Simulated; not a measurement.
# Charge state +1 of Fe_Al in Al2O3 (R-3c), part 2 of 2

Aim: the structure, spin and electronic states of Fe_Al in Al2O3 (R-3c) with charge +1. The model is a cell of 80 host atoms with 1 Al taken out and 1 Fe put in.

Plane-wave PAW DFT, PBEsol; relaxation and single points of a defect supercell at fixed charge in a uniform background.

So far: The starting structure; Geometry, PBEsol.

## 3. Single point

Level of this step: plane-wave PAW DFT, PBEsol; single point of a charged defect supercell on the structure relaxed with PBEsol; PAW set soft_1.

Defect states can disperse in a cell of this size, so the energy is taken again at a 2×2×2 shifted mesh, on the relaxed structure. This run also reports how far each state near the gap is spread.

The sampling is now a 2×2×2 shifted mesh.

Input file qp1.point/input.yaml:

```yaml
crystal:
  checkpoint: "../qp1.relax_smeared.run"
  host: checkpoint
total_charge: 1
basis:
  ecutwfc: 420
  xc_grid: 2
hamiltonian:
  xc: pbesol
  pseudopotentials: { kind: paw, paw: { folder: soft_1 }, xc_functional: pbe }
kpoints:
  mp_grid: { grid: [2, 2, 2], shift: [0.5, 0.5, 0.5] }
scf:
  occupations: { method: fermi_dirac, width: 0.01 }
  max_iter: 80
output:
  forces: true
  eigenvalues: true
  charged_corrections:
    epsilon: [3.29, 3.29, 3.26]
    static_epsilon: [9.66, 9.66, 11.75]
    defect_position: [0.426023, 0.426023, 0.426023]
  eigenstates: { localisation: true }
  populations: true
  band_densities: [{ bands: [v1, v1] }, { bands: [c1, c1] }]
  write_density: true
  write_potential: true
  volumetric_format: npy
  elf: true
checkpoint:
  read: "../qp1.relax_smeared.run"
  write: "../qp1.point.run"
  compress: false
  write_wavefunctions: false
  write_every: 100000
```

On the command line:

```bash
$ dft run input.yaml --threads 4 --pin off --max-ram 15073MiB --backend cpu --events-out ev --progress --plain --runs-dir out
```

Numbers of over 12 decimals in the logs are rounded to 6 here.

Output:

```text
[...]
crystal.checkpoint: the structure is that of <dir>, a `relax` run, at its step 5: its result, under pbesol at a charge of 1 e; 80 atoms read, 0 with a starting moment; crystal.structure_sha256 for this input is
[...]
Crystal: 80 atoms, lattice volume = 684.717 Å³
Basis set: ecut = 420 eV, 13355 PW (Γ), exchange–correlation on 144×144×144 points (8 copies of the dense FFT grid, shifted against one another)
Bands: 278, of which v1, the nominal top of the filled ones, is band 198 counted from 1 (197 counted from 0)
Symmetry: 1 space group operations
[...]
k-points: 4 of 8 (time reversal used)
[...]
Stability of the state it starts from, as read at its close in the unpolarized treatment: not read negative (Ritz values of 1 − χ₀K, real part plus size of imaginary part, from 1.3 to 1.4, by its mixing steps under no symmetry)
[...]
iter 1 solved again at ethr=1.89e-5 eV; its pass at ethr=3.10e-3 eV (dr2=7.47e-2 eV) is discarded
[...]
SCF iter  25: F=-47758.933699 eV  HF=-47758.933699 eV  |F-HF|=6.75e-8  |Δ(HF+E_count)|=   2.78e-8  Δρ=3.21e-6  dr2=9.44e-8  ethr=2.53e-11  ⟨swp⟩=10.2  Hψ=6967  notcnv=0
SCF 1 converged in 25 iterations: F = -47758.933699 eV  dr2 = 9.44e-8
[...]
SCF converged after 25 iterations
Free energy (F): -47758.933699 eV
[...]
Internal energy: -47758.900443 eV  (E = F + TS)
E sigma→0 (E₀):  -47758.917071 eV
Entropy (-TS):   -0.033256 eV (-0.416 meV/atom)
Fermi energy:    8.524640 eV
[...]
--- Forces (eV/Å), atoms counted from 1 ---
  atom   1  Al     0.00049783    -0.00113951     0.00962825
  atom   2  Fe     0.00237958     0.00066525    -0.03417018
  [... 15 atoms left out ...]
  atom  18  O     -0.00326738     0.00161028    -0.00431774
  [... 1 atom left out ...]
  atom  20  O      0.00318378     0.00243281     0.03245886
  [... 4 atoms left out ...]
  atom  25  O      0.00356134     0.00098817    -0.00667866
  atom  26  O      0.00014034    -0.00448927     0.03372643
  [... 6 atoms left out ...]
  atom  33  Al     0.00636279     0.00877761     0.02427142
  [... 13 atoms left out ...]
  atom  47  O     -0.00166214    -0.00326620    -0.00326606
  [... 1 atom left out ...]
  atom  49  O     -0.00709295     0.00399712     0.03254362
  [... 13 atoms left out ...]
  atom  63  Al     0.00341571    -0.00679441     0.02332189
  [... 17 atoms left out ...]
  max |Σ_I F_I| component: 1.63e-5 eV/Å
[...]
F Makov-Payne    = n/a  (the rows are of the electrons' constant alone; dft place-levels tells what screens the charge)
[...]
--- Band table (eV) ---
[...]
[... further k-points left out ...]
--- Löwdin populations: 80 sites ---
  site symbol       q [e]
     0     Al      1.7570
     1     Fe     14.6856
  [... 15 atoms left out ...]
    17      O      6.6980
  [... 1 atom left out ...]
    19      O      6.6619
  [... 4 atoms left out ...]
    24      O      6.6979
    25      O      6.6619
  [... 6 atoms left out ...]
    32     Al      1.7560
  [... 13 atoms left out ...]
    46      O      6.6981
  [... 1 atom left out ...]
    48      O      6.6623
  [... 13 atoms left out ...]
    62     Al      1.7560
  [... 17 atoms left out ...]
  spilling = 0.007551 (of n_electrons = 396.000000)
--- Band densities, each state counted as filled ---
  window                                       electrons  max residual (eV)  cut levels
  bands: [v1, v1]                               2.000000             1.3e-9           0
  bands: [c1, c1]                               2.000000             5.4e-9           0
```

Elapsed: 1.8 min, on 4 threads of Arm Neoverse V1, shared host; peak memory 3.7 GiB; 6.5 min of CPU time.

Under PBEsol at a 2×2×2 shifted mesh the largest force component on this structure is 0.03 eV/Å.

States next to the filling edge at the first k-point, on the run's own zero (eigenstates.tsv). The participation number counts the atoms that a state is spread over, of 80; bands count from 0.

| spin | band | energy (eV) | occupation | participation | largest share on | share |
| --- | --- | --- | --- | --- | --- | --- |
| both | 193 | 7.405 | 2.00 | 31.9 | O46 | 0.05 |
| both | 194 | 7.555 | 2.00 | 48.5 | O69 | 0.03 |
| both | 195 | 7.571 | 2.00 | 48.3 | O55 | 0.03 |
| both | 196 | 8.506 | 1.74 | 2.2 | Fe2 | 0.67 |
| both | 197 | 8.509 | 1.65 | 2.1 | Fe2 | 0.68 |
| both | 198 | 8.523 | 1.09 | 2.1 | Fe2 | 0.68 |
| both | 199 | 10.797 | 0.00 | 2.6 | Fe2 | 0.60 |
| both | 200 | 10.809 | 0.00 | 2.6 | Fe2 | 0.60 |
| both | 201 | 14.006 | 0.00 | 79.3 | Al1 | 0.01 |
| both | 202 | 15.483 | 0.00 | 78.6 | O29 | 0.01 |
| both | 203 | 16.551 | 0.00 | 77.3 | Al1 | 0.02 |

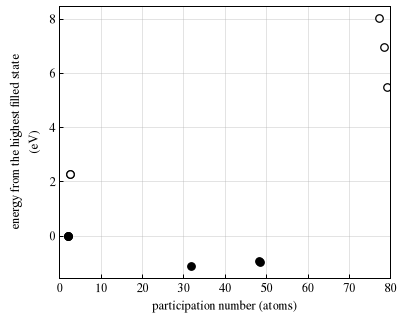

States next to the filling edge at the first k-point: energy against spread. Filled marks are occupied, open marks empty.

Löwdin populations of the atoms near the centre, and their excess over far atoms of the same element, which can also hold differences between inequivalent host sites (the log counts sites from 0):

| atom | distance from the centre (Å) | electrons | excess |
| --- | --- | --- | --- |
| Fe2 | 0.08 | 14.686 | - |
| O26 | 1.82 | 6.662 | -0.107 |
| O49 | 1.82 | 6.662 | -0.106 |
| O20 | 1.82 | 6.662 | -0.107 |
| O47 | 1.97 | 6.698 | -0.071 |
| O25 | 1.97 | 6.698 | -0.071 |
| O18 | 1.97 | 6.698 | -0.071 |
| Al1 | 2.71 | 1.757 | 0.019 |

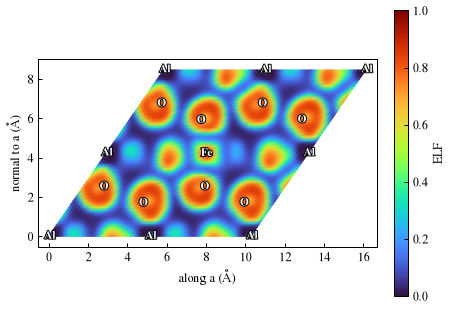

ELF in the ac plane at fractional y = 0.426, through the centre, with atoms of Fe and O and Al within 0.45 Å of it. It is the smooth field of the valence electrons, not physical close to the nuclei.

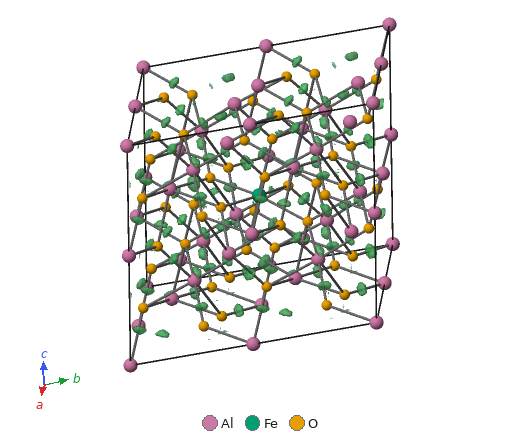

Surface of ELF = 0.85. Bonds to atoms that aren't drawn are left out.

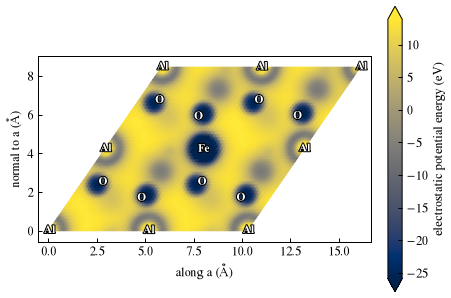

Electrostatic potential energy in the ac plane at fractional y = 0.426, through the centre, with atoms of Fe and O and Al within 0.45 Å of it. With pseudopotentials it is smooth inside the atoms' cores, unlike the true potential.

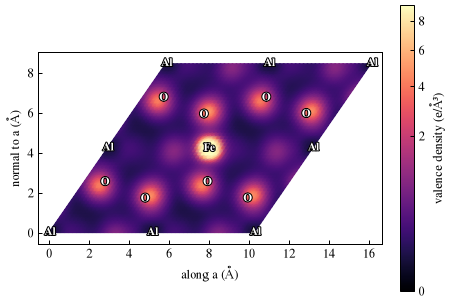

Valence density in the ac plane at fractional y = 0.426, through the centre, with atoms of Fe and O and Al within 0.45 Å of it. It is the smooth field of the valence electrons, not physical close to the nuclei. The colour scale is stretched toward low values.

## 4. Outcome

* charge: +1
* total moment: none, the run has no spin polarisation
* energy over the lowest state of this charge, uncorrected: 0.78 eV
* energy gained in the first finished relaxation of this state as set up: 2.27 eV, from the randomly displaced start
* largest displacement from the ideal sites: 0.08 Å
* neighbours of Fe2: O 1.86, O 1.86, O 1.86, O 1.92, O 1.92, O 1.92 Å
* correction by place-levels, image charge and alignment (PBEsol): 0.33 eV
* move of Fe2 off its site: 0.08 Å
* states at the filling edge: filled in part

In words: At charge +1 the cell relaxes by 2.27 eV from its start (a figure that depends in part on that start) in its first finished relaxation; after the last one (PBEsol) atoms stand up to 0.08 Å from the ideal sites. place-levels (PBEsol) holds charge +1 at 2 μB (lowest), 4 μB (0.46 eV over the lowest) and 0 μB (0.77 eV over the lowest), and puts (+1/0) at 1.63 eV above the valence top, with a gap of 6.04 eV. Another run of this charge, with another spin or start, lies 0.78 eV lower under PBEsol at a 2×2×2 shifted mesh, so this is not the ground state. The energy fell by 2.270 eV from the randomly displaced start; against the sites as typed, Fe2 ends farthest off, by 0.08 Å, once the mean shift is taken out. Under PBEsol at a 2×2×2 shifted mesh, some levels at the filling edge are filled in part, under a smearing of 0.01 eV. Fixed occupations did not converge here, and a width of 0.01 eV did. What this leaves open: PBEsol makes the gap too small and tends to spread out bound carriers.

[Logs are printed without paths, hosts, clocks, repeated set-up lines and the standing remarks that a program may print on its own settings, such as how far it seeks lower states.]

[Hosts, paths, dates, database ids (printed as entryN), source tags and the programs' standing remarks are cut or masked in the printed files.]

[A defect's name tells the site on which it was built; relaxed atoms can leave that site.]

[For some hosts the program warned that the k-mesh of the response run may be too coarse for force constants and the static dielectric constant; such warnings are not shown here.]
